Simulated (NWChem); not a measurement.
# B3LYP/6-31G(d) (spherical functions) run of ClF (chlorine monofluoride), part 1 of 2

What is the energy change on altering one bond length of ClF (chlorine monofluoride) at B3LYP/6-31G* (spherical functions)? 

The calculation is run with NWChem 7.3.0.

4 further runs of the same task are left out: 2 that didn't finish, 2 set aside as unsound or not needed.

**Experimental background.**

NIST CCCBDB quotes, for the gas: dipole moment 0.88 D.

How close the calculation comes is told below.

## (1) Starting point

The species is ClF (2 atoms), meant as a singlet with charge 0. SMILES: `FCl`. The shape is that of a PBE0-D4/def2-TZVP optimisation.

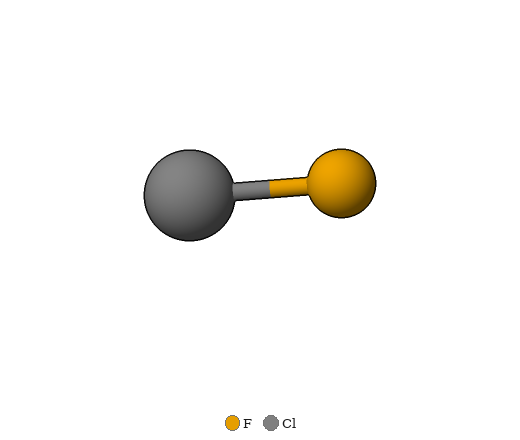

Viewed from a chosen angle; fluorine amber, chlorine grey.

## (2) Energy and forces at B3LYP/6-31G(d) (spherical functions)

Input file run.py:

```python
from ase import Atoms
from ase.calculators.nwchem import NWChem

system = Atoms(['F', 'Cl'], positions=[
    [-0.000000, -0.000000, 0.031290],
    [0.000000, 0.000000, 1.650960],
])

calc = NWChem(
    label='clf',
    theory='dft',
    memory='2200 mb',
    basis='6-31G*',
    basispar='spherical bse',
    dft={'xc': 'b3lyp', 'mult': '1', 'grid': 'xfine', 'convergence': 'energy 1e-08', 'iterations': '100', 'mulliken': None},
)
system.calc = calc

forces = system.get_forces()
print(f"energy = {system.get_potential_energy():.6f} eV")
print("forces (eV/A):")
for s, f in zip(system.symbols, forces):
    print(f"{s:2s} {f[0]:10.5f} {f[1]:10.5f} {f[2]:10.5f}")
print("dipole (e A):", system.get_dipole_moment().round(4))
```

On the command line:

```console
export ASE_NWCHEM_COMMAND="nwchem PREFIX.nwi > PREFIX.nwo"
python run.py
```

Log:

```text
energy = -15236.666737 eV
forces (eV/A):
F    -0.00000   -0.00000   -1.38408
Cl    0.00000    0.00000    1.38408
dipole (e A): [-0.     -0.      0.1859]
```

The calculator wrote clf.nwi:

```
title "clf"

permanent_dir clf

scratch_dir clf

start clf

geometry units angstrom nocenter noautosym noautoz
  F  -0.0000000000000000e+00 -0.0000000000000000e+00 3.1289999999999998e-02
  Cl 0.0000000000000000e+00 0.0000000000000000e+00 1.6509600000000000e+00
end

memory 2200 mb

basis spherical bse noprint
   * library 6-31G*
end

dft
  xc b3lyp
  mult 1
  grid xfine
  convergence energy 1e-08
  iterations 100
  mulliken
end

task dft gradient
```

clf.nwo:

```text
Northwest Computational Chemistry Package (NWChem) 7.3.0
             --------------------------------------------------------

           Job information
           ---------------

    nwchem branch   = 7.3.0
    use scalapack   = T
    input           = clf.nwi
    prefix          = clf.
    data base       = clf/clf.db
    status          = startup
    nproc           =        1

           Memory information
           ------------------

    heap     =     72089598 doubles =      550.0 Mbytes
    stack    =     72089595 doubles =      550.0 Mbytes
    global   =    144179200 doubles =     1100.0 Mbytes (distinct from heap & stack)
    total    =    288358393 doubles =     2200.0 Mbytes
    verify   = yes
    hardfail = no

           Directory information
           ---------------------

  0 permanent = clf
  0 scratch   = clf

                                NWChem Input Module
                                -------------------

                                        clf
                                        ---

 Scaling coordinates for geometry "geometry" by  1.889725989
 (inverse scale =  0.529177249)

                             Geometry "geometry" -> ""
                             -------------------------

 Output coordinates in angstroms (scale by  1.889725989 to convert to a.u.)

  No.       Tag          Charge          X              Y              Z
 ---- ---------------- ---------- -------------- -------------- --------------
    1 F                    9.0000     0.00000000     0.00000000     0.03129000
    2 Cl                  17.0000     0.00000000     0.00000000     1.65096000

      Atomic Mass
      -----------

      F                 18.998400
      Cl                34.968850

 Effective nuclear repulsion energy (a.u.)      49.9880340421

            Nuclear Dipole moment (a.u.)
            ----------------------------
        X                 Y               Z
 ---------------- ---------------- ----------------
     0.0000000000     0.0000000000    53.5698200434

            XYZ format geometry
            -------------------
     2
 geometry
 F                     0.00000000     0.00000000     0.03129000
 Cl                    0.00000000     0.00000000     1.65096000

 ==============================================================================
                                internuclear distances
 ------------------------------------------------------------------------------
       center one      |      center two      | atomic units |  angstroms
 ------------------------------------------------------------------------------
    2 Cl               |   1 F                |     3.06073  |     1.61967
 ------------------------------------------------------------------------------
                         number of included internuclear distances:          1
 ==============================================================================

                                 NWChem DFT Module
                                 -----------------

                                        clf

 Summary of "ao basis" -> "ao basis" (spherical)
 ------------------------------------------------------------------------------
       Tag                 Description            Shells   Functions and Types
 ---------------- ------------------------------  ------  ---------------------
 F                           6-31G*                  6       14   3s2p1d
 Cl                          6-31G*                  8       18   4s3p1d

  Caching 1-el integrals
  itol2e modified to match energy
  convergence criterion.
  tol_rho modified to match energy
  convergence criterion.

            General Information
            -------------------
          SCF calculation type: DFT
          Wavefunction type:  closed shell.
          No. of atoms     :     2
          No. of electrons :    26
           Alpha electrons :    13
            Beta electrons :    13
          Charge           :     0
          Spin multiplicity:     1
          Use of symmetry is: off; symmetry adaption is: off
          Maximum number of iterations: 100
          AO basis - number of functions:    32
                     number of shells:    14
          Convergence on energy requested:  1.00D-08
          Convergence on density requested:  1.00D-05
          Convergence on gradient requested:  5.00D-04

              XC Information
              --------------
                         B3LYP Method XC Potential
                     Hartree-Fock (Exact) Exchange  0.200
[... 16 lines left out ...]
          Spatial weights used:  Erf1
[... 1 line left out ...]
          Convergence Information
[... 1 line left out ...]
          Convergence aids based upon iterative change in
          total energy or number of iterations.
[... 52 lines left out ...]
   convergence    iter        energy       DeltaE   RMS-Dens  Diis-err    time
[... 11 lines left out ...]
         Total DFT energy =     -559.937179365262
      One electron energy =     -873.729066271164
           Coulomb energy =      302.512540597070
    Exchange-Corr. energy =      -38.708687733260
 Nuclear repulsion energy =       49.988034042091
[... 5 lines left out ...]
                       DFT Final Molecular Orbital Analysis
[... 223 lines left out ...]
     ---------------------------------------------
      Total Density - Mulliken Population Analysis
     ---------------------------------------------

    Atom       Charge   Shell Charges
 -----------   ------   -------------------------------------------------------
    1 F    9     9.30   2.00  0.95  3.25  1.05  2.04  0.02
    2 Cl  17    16.70   2.00  2.00  5.97  1.46  3.43  0.49  1.30  0.05

     -------------------------------------------
      Total Density - Lowdin Population Analysis
     -------------------------------------------

    Atom       Charge   Shell Charges
 -----------   ------   -------------------------------------------------------
    1 F    9     9.26   1.99  0.96  3.15  0.91  2.20  0.04
    2 Cl  17    16.74   2.00  1.99  5.90  1.21  3.20  0.70  1.67  0.07

 center of mass
 --------------
 x =   0.00000000 y =   0.00000000 z =   2.04237484

 moments of inertia (a.u.)
 ------------------
         115.323771482051           0.000000000000           0.000000000000
           0.000000000000         115.323771482051           0.000000000000
           0.000000000000           0.000000000000           0.000000000000

     Multipole analysis of the density
     ---------------------------------

     L   x y z        total         alpha         beta         nuclear
     -   - - -        -----         -----         ----         -------
     0   0 0 0     -0.000000    -13.000000    -13.000000     26.000000

     1   1 0 0     -0.000000     -0.000000     -0.000000      0.000000
[... 8 lines of this table left out ...]
     2   0 0 2    -10.085180    -87.793405    -87.793405    165.501630

            General Information
            -------------------
          SCF calculation type: DFT
          Wavefunction type:  closed shell.
          No. of atoms     :     2
          No. of electrons :    26
           Alpha electrons :    13
            Beta electrons :    13
          Charge           :     0
          Spin multiplicity:     1
          Use of symmetry is: off; symmetry adaption is: off
          Maximum number of iterations: 100
          AO basis - number of functions:    32
                     number of shells:    14
          Convergence on energy requested:  1.00D-08
          Convergence on density requested:  1.00D-05
          Convergence on gradient requested:  5.00D-04

              XC Information
              --------------
                         B3LYP Method XC Potential
                     Hartree-Fock (Exact) Exchange  0.200
                        Slater Exchange Functional  0.800 local
                    Becke 1988 Exchange Functional  0.720 non-local
              Lee-Yang-Parr Correlation Functional  0.810
                  VWN I RPA Correlation Functional  0.190 local

             Grid Information
             ----------------
          Grid used for XC integration:  xfine
          Radial quadrature: Mura-Knowles
          Angular quadrature: Lebedev.
          Tag              B.-S. Rad. Rad. Pts. Rad. Cut. Ang. Pts.
          ---              ---------- --------- --------- ---------
          F                   0.50      100           6.0      1454
          Cl                  1.00      125           6.0      1454
          Grid pruning is: on
          Number of quadrature shells:   225
          Spatial weights used:  Erf1

          Convergence Information
          -----------------------
          Convergence aids based upon iterative change in
          total energy or number of iterations.
          Levelshifting, if invoked, occurs when the
          HOMO/LUMO gap drops below (HL_TOL):  1.00D-02
          DIIS, if invoked, will attempt to extrapolate
          using up to (NFOCK): 10 stored Fock matrices.

                    Damping( 0%)  Levelshifting(0.5)       DIIS
                  --------------- ------------------- ---------------
          dE  on:    start            ASAP                start
          dE off:    2 iters        100 iters           100 iters

      Screening Tolerance Information
      -------------------------------
          Density screening/tol_rho:  1.00D-11
          AO Gaussian exp screening on grid/accAOfunc:  18
          CD Gaussian exp screening on grid/accCDfunc:  20
          XC Gaussian exp screening on grid/accXCfunc:  20
          Schwarz screening/accCoul:  1.00D-09

                            NWChem DFT Gradient Module
                            --------------------------

                                        clf

  charge          =   0.00
  wavefunction    = closed shell

                         DFT ENERGY GRADIENTS

    atom               coordinates                        gradient
                 x          y          z           x          y          z
   1 F       0.000000   0.000000   0.059130    0.000000   0.000000   0.026916
   2 Cl      0.000000   0.000000   3.119862   -0.000000  -0.000000  -0.026916

                 ----------------------------------------
                 |  Time  |  1-e(secs)   |  2-e(secs)   |
                 ----------------------------------------
                 |  CPU   |       0.00   |       0.46   |
                 ----------------------------------------
                 |  WALL  |       0.00   |       0.46   |
                 ----------------------------------------

 Task  times  cpu:        3.4s     wall:        3.4s
 Total times  cpu:        3.4s     wall:        3.4s
```

Run time: 4.8 s. Hardware: 1 thread of Intel Xeon Platinum 8375C at 2.90GHz (Ice Lake), shared host; peak memory 0.12 GiB.

(Continued in part 2 of 2.)
